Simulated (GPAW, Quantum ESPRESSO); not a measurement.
## O K-edge XANES of SrCoO3 (Pm-3m)

Do two independent programs agree on the O K edge of SrCoO3 (Pm-3m)? The same cell and functional are run with XSpectra and with GPAW.

Method: core-hole supercells, plane-wave PAW LDA (first program; GPAW 26.7.0 follows as the second), in Quantum ESPRESSO 7.5.

### 1. The structure

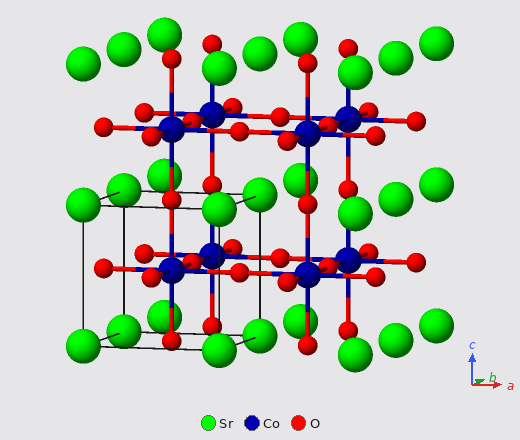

Start, viewed slightly off an axis; strontium green, cobalt blue, oxygen red. 2×2×2 cells are drawn. Some periodic images of atoms are drawn too.

### 2. The field without a hole (Quantum ESPRESSO)

The ground state comes first: it tells whether the system has a gap, which decides how the excited electron is treated.

Contents of scf.in:

```
&control
   calculation='scf', prefix='x', pseudo_dir='../pp', outdir='tmp', tprnfor=.true.
/
&system
   ibrav=0, nat=5, ntyp=4, nbnd=24
   ecutwfc=50, ecutrho=360
   occupations='smearing', smearing='mv', degauss=0.015
   nspin=2
   starting_magnetization(2)=0.33
/
&electrons
   conv_thr=5.0e-08, electron_maxstep=120
   mixing_beta=0.3, mixing_mode='local-TF'
/
ATOMIC_SPECIES
Sr 1.0 Sr.lda-spn-kjpaw.UPF
Co 1.0 Co.lda-n-kjpaw.UPF
O3 1.0 O.lda-n-kjpaw.UPF
O 1.0 O.lda-n-kjpaw.UPF
CELL_PARAMETERS angstrom
  3.82890000 0.00000000 0.00000000
  0.00000000 3.82890000 0.00000000
  0.00000000 0.00000000 3.82890000
ATOMIC_POSITIONS crystal
Sr   0.00000000 0.00000000 0.00000000
Co   0.50000000 0.50000000 0.50000000
O3   0.50000000 0.00000000 0.50000000
O    0.00000000 0.50000000 0.50000000
O    0.50000000 0.50000000 0.00000000
K_POINTS automatic
7 7 7 0 0 0
```

Contents of Sr.lda-spn-kjpaw.ld1.in:

```
&input
   title='Sr', zed=38., rel=1, iswitch=3, dft='PZ',
   config='[Kr] 5s2 5p0 4d-1'
/
&inputp
   file_pseudopw='Sr.lda-spn-kjpaw.UPF', author='',
   lpaw=.true.,
   pseudotype=3,
   lloc=-1,
   rcloc=1.9,
   which_augfun='PSQ',
   rmatch_augfun_nc=.true.,
   nlcc=.true.,
   new_core_ps=.true.,
   rcore=1.2,
   tm=.true.,
   lgipaw_reconstruction=.true., use_paw_as_gipaw=.true.
/
6
4S  1  0  2.00  0.00  1.30  1.50  0.0
5S  2  0  2.00  0.00  1.30  1.50  0.0
4P  2  1  6.00  0.00  1.40  1.60  0.0
5P  3  1  0.00  0.00  1.40  1.60  0.0
4D  3  2  0.00  0.05  1.20  1.70  0.0
4D  3  2  0.00  1.00  1.20  1.70  0.0
```

Contents of Co.lda-n-kjpaw.ld1.in:

```
&input
   title='Co', zed=27., rel=1, iswitch=3, dft='PZ',
   config='[Ar] 4s2 4p0 3d7'
/
&inputp
   file_pseudopw='Co.lda-n-kjpaw.UPF', author='',
   lpaw=.true.,
   pseudotype=3,
   lloc=-1,
   rcloc=1.9,
   which_augfun='PSQ',
   rmatch_augfun_nc=.true.,
   nlcc=.true.,
   new_core_ps=.true.,
   rcore=1.2,
   tm=.true.,
   lgipaw_reconstruction=.true., use_paw_as_gipaw=.true.
/
6
4S  1 0 2.00  0.00  1.30  2.20  0.0
4S  1 0 0.00  6.30  1.30  2.20  0.0
4P  2 1 0.00  0.00  1.30  2.20  0.0
4P  2 1 0.00  6.50  1.30  2.20  0.0
3D  3 2 7.00  0.00  1.30  1.80  0.0
3D  3 2 0.00 -0.20  1.30  1.80  0.0
```

Contents of O.lda-n-kjpaw.ld1.in:

```
&input
   title='O', zed=8., rel=1, iswitch=3, dft='PZ',
   config='[He] 2s2 2p4'
/
&inputp
   file_pseudopw='O.lda-n-kjpaw.UPF', author='',
   lpaw=.true.,
   pseudotype=3,
   lloc=-1,
   rcloc=1.1,
   which_augfun='PSQ',
   rmatch_augfun_nc=.true.,
   nlcc=.true.,
   new_core_ps=.true.,
   rcore=0.7,
   tm=.true.,
   lgipaw_reconstruction=.true., use_paw_as_gipaw=.true.
/
4
2S  1  0  2.00  0.00  1.00  1.30  0.0
2S  1  0  0.00  1.00  1.00  1.30  0.0
2P  2  1  4.00  0.00  0.90  1.35  0.0
2P  2  1  0.00  0.05  0.90  1.35  0.0
```

Command:

```bash
> OMP_NUM_THREADS=1 mpirun --oversubscribe --bind-to none -np 4 pw.x -nk 4 -in scf.in > scf.out
```

Log:

```text
     [... banner and references ...]
using ibrav=0 with symmetry is DISCOURAGED, use correct ibrav instead

     G-vector sticks info
     --------------------

     Using Slab Decomposition

     bravais-lattice index     =            0
     lattice parameter (alat)  =       7.2356  a.u.
     unit-cell volume          =     378.8076 (a.u.)^3
     number of atoms/cell      =            5
     number of atomic types    =            4
     number of electrons       =        37.00
     number of Kohn-Sham states=           24
     kinetic-energy cutoff     =      50.0000  Ry
     charge density cutoff     =     360.0000  Ry
     scf convergence threshold =      5.0E-08
     mixing beta               =       0.3000
     number of iterations used =            8  local-TF  mixing
     Exchange-correlation= SLA  PZ   NOGX NOGC
                           (   1   1   0   0   0   0   0)

     celldm(1)=   7.235572  celldm(2)=   0.000000  celldm(3)=   0.000000
     celldm(4)=   0.000000  celldm(5)=   0.000000  celldm(6)=   0.000000

     crystal axes: (cart. coord. in units of alat)
               a(1) = (   1.000000   0.000000   0.000000 )
               a(2) = (   0.000000   1.000000   0.000000 )
               a(3) = (   0.000000   0.000000   1.000000 )

     reciprocal axes: (cart. coord. in units 2 pi/alat)
               b(1) = (  1.000000  0.000000  0.000000 )
               b(2) = (  0.000000  1.000000  0.000000 )
               b(3) = (  0.000000  0.000000  1.000000 )

     PseudoPot. #1 for Sr:     Pseudo is Projector augmented-wave + core cor, Zval = 10.0

     PseudoPot. #2 for Co:     Pseudo is Projector augmented-wave + core cor, Zval =  9.0

     ../pp/O.lda-n-kjpaw.UPF
     Pseudo is Projector augmented-wave + core cor, Zval =  6.0
     Shape of augmentation charge: PSQ
     Using radial grid of 1095 points,  4 beta functions with:
                l(1) =   0
                l(2) =   0
                l(3) =   1
                l(4) =   1
     Q(r) pseudized with 0 coefficients

     ../pp/O.lda-n-kjpaw.UPF
     Pseudo is Projector augmented-wave + core cor, Zval =  6.0
     Shape of augmentation charge: PSQ
     Using radial grid of 1095 points,  4 beta functions with:
                l(1) =   0
                l(2) =   0
                l(3) =   1
                l(4) =   1
     Q(r) pseudized with 0 coefficients

     atomic species   valence    mass     pseudopotential
     Sr               10.00     1.00000     Sr( 1.00)
     Co                9.00     1.00000     Co( 1.00)
     O3                6.00     1.00000     O ( 1.00)
     O                 6.00     1.00000     O ( 1.00)

     Starting magnetic structure
     atomic species   magnetization
     Sr              0.000
     Co              0.330
     O3              0.000
     O               0.000

     16 Sym. Ops., with inversion, found

   Cartesian axes

     site n.     atom                  positions (alat units)
         1        Sr     tau(   1) = (   0.0000000   0.0000000   0.0000000  )
         2        Co     tau(   2) = (   0.5000000   0.5000000   0.5000000  )
         3        O3     tau(   3) = (   0.5000000   0.0000000   0.5000000  )
         4        O      tau(   4) = (   0.0000000   0.5000000   0.5000000  )
         5        O      tau(   5) = (   0.5000000   0.5000000   0.0000000  )

     number of k points=    40  Marzari-Vanderbilt smearing, width (Ry)=  0.0150
                       cart. coord. in units 2pi/alat
        k(    1) = (   0.0000000   0.0000000   0.0000000), wk =   0.0029155
        k(    2) = (   0.0000000   0.0000000   0.1428571), wk =   0.0116618
        k(    3) = (   0.0000000   0.0000000   0.2857143), wk =   0.0116618
        k(    4) = (   0.0000000   0.0000000   0.4285714), wk =   0.0116618
        k(    5) = (   0.0000000   0.1428571   0.1428571), wk =   0.0233236
[...]
total energy              =    -532.54876963 Ry
     estimated scf accuracy    <       0.12630126 Ry

     total magnetization       =     2.74 Bohr mag/cell
     absolute magnetization    =     2.75 Bohr mag/cell

[...]
c_bands:  1 eigenvalues not converged
     c_bands:  1 eigenvalues not converged
     c_bands:  1 eigenvalues not converged
[...]
total energy              =    -532.56462069 Ry
[...]
iteration # 19     ecut=    50.00 Ry     beta= 0.30
     Davidson diagonalization with overlap
     ethr =  1.29E-09,  avg # of iterations =  4.1

     total energy              =    -532.56462086 Ry
     estimated scf accuracy    <       0.00000019 Ry

     total magnetization       =     2.53 Bohr mag/cell
     absolute magnetization    =     2.54 Bohr mag/cell

     iteration # 20     ecut=    50.00 Ry     beta= 0.30
     Davidson diagonalization with overlap
     ethr =  5.23E-10,  avg # of iterations =  1.2

     total energy              =    -532.56462086 Ry
     estimated scf accuracy    <       0.00000005 Ry

     total magnetization       =     2.53 Bohr mag/cell
     absolute magnetization    =     2.54 Bohr mag/cell

     iteration # 21     ecut=    50.00 Ry     beta= 0.30
     Davidson diagonalization with overlap
     ethr =  1.39E-10,  avg # of iterations =  2.9

     Magnetic moment per site  (integrated on atomic sphere of radius R)
     atom   1 (R=0.292)  charge=  7.5203  magn=  0.0111
     atom   2 (R=0.206)  charge=  6.1806  magn=  1.7347
     atom   3 (R=0.206)  charge=  5.2016  magn=  0.1925
     atom   4 (R=0.206)  charge=  5.2016  magn=  0.1925
     atom   5 (R=0.206)  charge=  5.2016  magn=  0.1925

     End of self-consistent calculation

 ------ SPIN UP ------------

          k = 0.0000 0.0000 0.0000 (  2301 PWs)   bands (ev):

   -23.1941  -9.0894  -7.4573  -7.4573  -5.2502  -5.2501  -5.2501   4.7467
     4.7467   4.7467   6.0768   6.0768   6.0768   7.1561   7.1561   7.5345
     7.5345   7.5345   8.2528   8.2528   8.2528  14.5021  14.5021  15.4748

          k = 0.0000 0.0000 0.1429 (  2265 PWs)   bands (ev):

   -23.1877  -9.0808  -7.5525  -7.4483  -5.2351  -5.2351  -5.1104   4.2721
     4.7370   4.7370   5.8661   5.8661   6.0817   7.0076   7.1534   7.3572
[...]
k = 0.0000 0.0000 0.2857 (  2268 PWs)   bands (ev):

[...]
k = 0.0000 0.0000 0.4286 (  2252 PWs)   bands (ev):

[...]
k = 0.0000 0.1429 0.1429 (  2259 PWs)   bands (ev):

[...]
------ SPIN DOWN ----------

[...]
k = 0.4286 0.1429 0.4286 (  2267 PWs)   bands (ev):

[...]
k = 0.2857 0.4286 0.2857 (  2262 PWs)   bands (ev):

[...]
k = 0.4286 0.2857 0.4286 (  2294 PWs)   bands (ev):

   -23.1081  -7.8226  -7.5703  -7.3818  -5.4087  -5.2425  -5.1318   2.8634
     4.0646   4.4087   4.6868   5.2136   5.2215   8.4778   8.5303   8.9913
     9.6046   9.6485   9.6643  11.8628  12.7828  16.8548  17.1557  17.1982

     the Fermi energy is     9.2787 ev

!    total energy              =    -532.56462087 Ry
     total all-electron energy =     -9583.080271 Ry
     estimated scf accuracy    <          3.4E-09 Ry
     smearing contrib. (-TS)   =      -0.00173808 Ry
     internal energy E=F+TS    =    -532.56288278 Ry

     The total energy is F=E-TS. E is the sum of the following terms:
     one-electron contribution =     -29.89869427 Ry
     hartree contribution      =      46.49648105 Ry
     xc contribution           =     -72.33234342 Ry
     ewald contribution        =    -183.94424783 Ry
     one-center paw contrib.   =    -292.88407831 Ry

     total magnetization       =     2.53 Bohr mag/cell
     absolute magnetization    =     2.54 Bohr mag/cell

     convergence has been achieved in  21 iterations

     Forces acting on atoms (cartesian axes, Ry/au):

     atom    1 type  1   force =     0.00000000    0.00000000    0.00000000
     atom    2 type  2   force =     0.00000000    0.00000000    0.00000000
     atom    3 type  3   force =     0.00000000    0.00000000    0.00000000
     atom    4 type  4   force =     0.00000000    0.00000000    0.00000000
     atom    5 type  4   force =     0.00000000    0.00000000    0.00000000

     Total force =     0.000000     Total SCF correction =     0.000000

     XML data file, charge density, pseudopotentials, collected wavefunctions

=------------------------------------------------------------------------------=
   JOB DONE.
=------------------------------------------------------------------------------=
```

Wall time 52 s (4 MPI ranks of Arm Neoverse V1, shared host); peak memory 0.14 GiB; 3.5 min of CPU time.

Absorbing atoms carry a label of their own (element plus a letter or digit), as the spectrum program needs them as separate species.

The mesh shows no gap, so the system is treated as a metal and the core electron is put at the Fermi level (neutral cell).

Site moments (μB): 0.01, 1.73, 0.19, 0.19, 0.19.

### 3. Spectrum without a core hole, O atom 3 (Quantum ESPRESSO)

This cheap baseline ignores the attraction of the hole: it shows the absorber's empty states as they are in the ground state.

The absorber has 2 Co at 1.91 Å (linear, site symmetry 4/mmm).

Contents of xspectra.in:

```
&input_xspectra
   calculation='xanes_dipole', edge='K'
   prefix='x', outdir='tmp', xiabs=3, xe0=9.2787
   xonly_plot=.false., x_save_file='xanes.sav'
   xniter=3000, xcheck_conv=20, xerror=0.005
   xcoordcrys=.false., xepsilon(1)=1, xepsilon(2)=0, xepsilon(3)=0
/
&plot
   xnepoint=413, xemin=-10, xemax=45, terminator=.true., cut_occ_states=.true.
   xgamma=0.4
/
&pseudos
   filecore='../O.wfc'
/
&cut_occ
   cut_desmooth=0.1, cut_stepl=0.05, cut_stepu=0.05, cut_ierror=1e-5
/
8 8 8 0 0 0
```

Command:

```bash
> OMP_NUM_THREADS=1 mpirun --oversubscribe --bind-to none -np 4 xspectra.x -nk 4 -in xspectra.in > xspectra.out
```

Log:

```text
     [... banner and references ...]
Reading input_file

     calculation: xanes_dipole

     xepsilon  [cartesian coordinates]:   1.000000   0.000000   0.000000

     xonly_plot: FALSE
        => complete calculation: Lanczos + spectrum plot

     filecore (core-wavefunction file): ../O.wfc

     main plot parameters:
        cut_occ_states: TRUE
        gamma_mode:  constant
        -> using xgamma [eV]:  0.40
        xemin [eV]: -10.00
        xemax [eV]:  45.00
        xnepoint:  413
        xe0 [eV]:   9.278700 (energy zero read in input file)

[...]
Results of STEP 1 successfully written in x_save_file
     x_save_file name:
     ->  xanes.sav
     x_save_file version:  2

     ... End STEP 1 ...

     ... Begin STEP 2 ...

     The spectrum is calculated using the following parameters:
        xe0 [eV]:    9.2787
        the occupied states are elimintate from the spectrum
        xemin [eV]: -10.00
        xemax [eV]:  45.00
        xnepoint:  413
        constant broadening parameter [eV]:    0.400
        Core level energy [eV]:  -543.1
         (from electron binding energy of neutral atoms in X-ray data booklet)

     Cross-section successfully written in xanes.dat

     ... End STEP 2 ...

                                END JOB XSpectra
```

Elapsed: 3.3 min, on 4 MPI ranks; peak memory 0.13 GiB; 13 min of CPU time.

The O K spectrum, O atom 3, no core hole (energy from the energy zero of the input (xe0, at the border of filled and empty states); intensity scaled to a mean of 1 over the first 20 eV; the points at xe0, where the cut of filled states can leave a spike, are interpolated):

```
E (eV)  intensity
  -2.0       0.09
  -0.5       0.47
   1.0       1.35
   2.5       1.02
   4.0       0.29
   5.5       0.17
   7.0       0.59
   8.5       1.30
  10.0       0.96
  11.5       1.02
  13.0       0.92
  14.5       1.87
  16.0       1.78
  17.5       0.77
  19.0       0.61
  20.5       0.53
  22.0       0.77
  23.5       0.81
  25.0       0.50
  26.5       0.43
  28.0       0.33
  29.5       0.46
  31.0       0.58
```

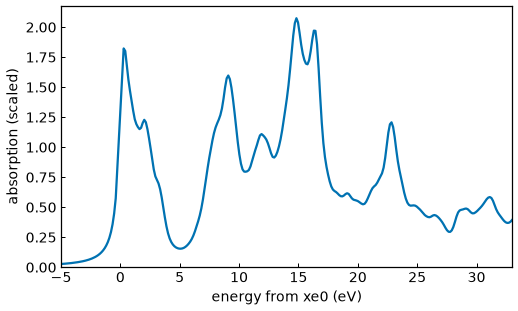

The O K edge, O atom 3, no core hole: main maxima at 0.3, 14.8 and 16.3 eV.

Main maxima below 24 eV (height): 0.3 eV (1.82), 2.0 eV (1.23), 9.1 eV (1.60), 14.8 eV (2.07), 16.3 eV (1.97) and 22.8 eV (1.21). A K edge sees empty p states; the first features are O p mixed into the empty d states of the Co neighbours, and the broad ones above probably into the cations' higher empty bands.

### 4. Another broadening

The final state's lifetime shortens with energy, so measured features broaden above the edge; the saved Lanczos coefficients are redrawn with a width that grows.

Contents of xspectra_plot.in:

```
&input_xspectra
   calculation='xanes_dipole', edge='K'
   prefix='x', outdir='tmp', xiabs=3, xe0=9.2787
   xonly_plot=.true., x_save_file='xanes.sav'
   xniter=3000, xcheck_conv=20, xerror=0.005
   xcoordcrys=.false., xepsilon(1)=1, xepsilon(2)=0, xepsilon(3)=0
/
&plot
   xnepoint=413, xemin=-10, xemax=45, terminator=.true., cut_occ_states=.true.
   gamma_mode='variable', gamma_energy(1)=4, gamma_energy(2)=25, gamma_value(1)=0.3, gamma_value(2)=2.5
/
&pseudos
   filecore='../O.wfc'
/
&cut_occ
   cut_desmooth=0.1, cut_stepl=0.05, cut_stepu=0.05, cut_ierror=1e-5
/
8 8 8 0 0 0
```

Command:

```bash
> OMP_NUM_THREADS=1 xspectra.x -in xspectra_plot.in > xspectra_plot.out
```

Log:

```text
     [... banner and references ...]
Reading input_file
     -------------------------------------------------------------------------

     calculation: xanes_dipole

     xonly_plot: TRUE
        => only the spectrum plot

     main plot parameters:
        cut_occ_states: TRUE
        gamma_mode:  variable
        -> first, constant up to point ( 4.00, 0.30) [eV]
        -> then, linear up to point (25.00, 2.50) [eV]
        -> finally, constant up to xemax
        xemin [eV]: -10.00
        xemax [eV]:  45.00
        xnepoint:  413
[...]
xemin [eV]: -10.00
        xemax [eV]:  45.00
        xnepoint:  413
        energy-dependent broadening parameter:
         -> first, constant up to point ( 4.00, 0.30) [eV]
         -> then, linear up to point (25.00, 2.50) [eV]
         -> finally, constant up to xemax
        Core level energy [eV]:  -543.1
         (from electron binding energy of neutral atoms in X-ray data booklet)

     Cross-section successfully written in xanes.dat

     -------------------------------------------------------------------------
                                END JOB XSpectra
     -------------------------------------------------------------------------
[key lines of the parts left out:]
Fermi level [eV]:   9.6399
```

Wall time 19 s (1 MPI rank); peak memory 0.11 GiB.

With a Lorentzian half width 0.3 eV up to 4 eV, rising linearly to 2.5 eV at 25 eV, the maxima are 0.3 eV (2.25), 2.0 eV (1.37), 9.0 eV (1.32) and 15.1 eV (1.47).

### 5. Supercell without a hole, the energy reference (Quantum ESPRESSO)

The photon energy needs a difference of total energies, so the cell and mesh of the coming hole run are first run without a hole.

Contents of scf.in:

```
&control
   calculation='scf', prefix='x', pseudo_dir='../pp', outdir='tmp', tprnfor=.true.
/
&system
   ibrav=0, nat=10, ntyp=3, nbnd=48
   ecutwfc=50, ecutrho=360
   occupations='smearing', smearing='mv', degauss=0.015
   nspin=2
   starting_magnetization(2)=0.33
/
&electrons
   conv_thr=1.0e-07, electron_maxstep=120
   mixing_beta=0.3, mixing_mode='local-TF'
/
ATOMIC_SPECIES
Sr 1.0 Sr.lda-spn-kjpaw.UPF
Co 1.0 Co.lda-n-kjpaw.UPF
O 1.0 O.lda-n-kjpaw.UPF
CELL_PARAMETERS angstrom
  3.82890000 0.00000000 3.82890000
  0.00000000 3.82890000 3.82890000
  0.00000000 -3.82890000 3.82890000
ATOMIC_POSITIONS crystal
Sr   0.00000000 0.00000000 0.00000000
Sr   0.00000000 0.50000000 0.50000000
Co   0.50000000 0.25000000 0.75000000
Co   0.50000000 0.75000000 0.25000000
O    0.50000000 0.00000000 0.00000000
O    0.50000000 0.50000000 0.50000000
O    0.00000000 0.50000000 0.00000000
O    0.00000000 0.00000000 0.50000000
O    0.50000000 0.00000000 0.50000000
O    0.50000000 0.50000000 0.00000000
K_POINTS automatic
7 7 7 0 0 0
```

Command:

```bash
> OMP_NUM_THREADS=1 mpirun --oversubscribe --bind-to none -np 4 pw.x -nk 4 -in scf.in > scf.out
```

Log:

```text
     [... banner and references ...]
[banner, memory and clock lines left out]
Found identity + (  0.0000 -0.5000 -0.5000) symmetry
     This is a supercell, fractional translations are disabled
     using ibrav=0 with symmetry is DISCOURAGED, use correct ibrav instead

     G-vector sticks info

     bravais-lattice index     =            0
     lattice parameter (alat)  =      10.2326  a.u.
[...]
atom    2 type  1   force =    -0.00000000    0.00000000    0.00000000
     atom    3 type  2   force =     0.00000000   -0.00000000    0.00000000
[...]
atom    9 type  3   force =    -0.00000000   -0.00000000   -0.00000000
     atom   10 type  3   force =     0.00000000   -0.00000000   -0.00000000

     Total force =     0.000000     Total SCF correction =     0.000000

     XML data file, charge density, pseudopotentials, collected wavefunctions
[key lines of the parts left out:]
!    total energy              =   -1065.13297994 Ry
total magnetization       =     4.96 Bohr mag/cell
the Fermi energy is     9.2878 ev
convergence has been achieved in  23 iterations
```

Run time: 2.2 min. Hardware: 4 MPI ranks; peak memory 0.25 GiB; 8.8 min of CPU time.

Reference energy: -260768.949 eV with the cores included.

(Continued in part 2 of 4.)

[Banner, clock and machine lines of the logs are left out without a mark of their own.]

[Logs are printed without paths, hosts, clocks, repeated set-up lines and the standing remarks that a program may print on its own settings, such as how far it seeks lower states.]

[Hosts, paths, dates, database ids (printed as entryN), source tags and the programs' standing remarks are cut or masked in the printed files.]

[Lists of maxima count a maximum above −3 eV only where it reaches 4 % of the highest in the window and stands out from its surroundings by 2 % of it (1.5 % where it reaches 55 %); shoulders and weaker maxima are passed over, and of the rest the first, up to two pre-edge ones and the few strongest are named.]
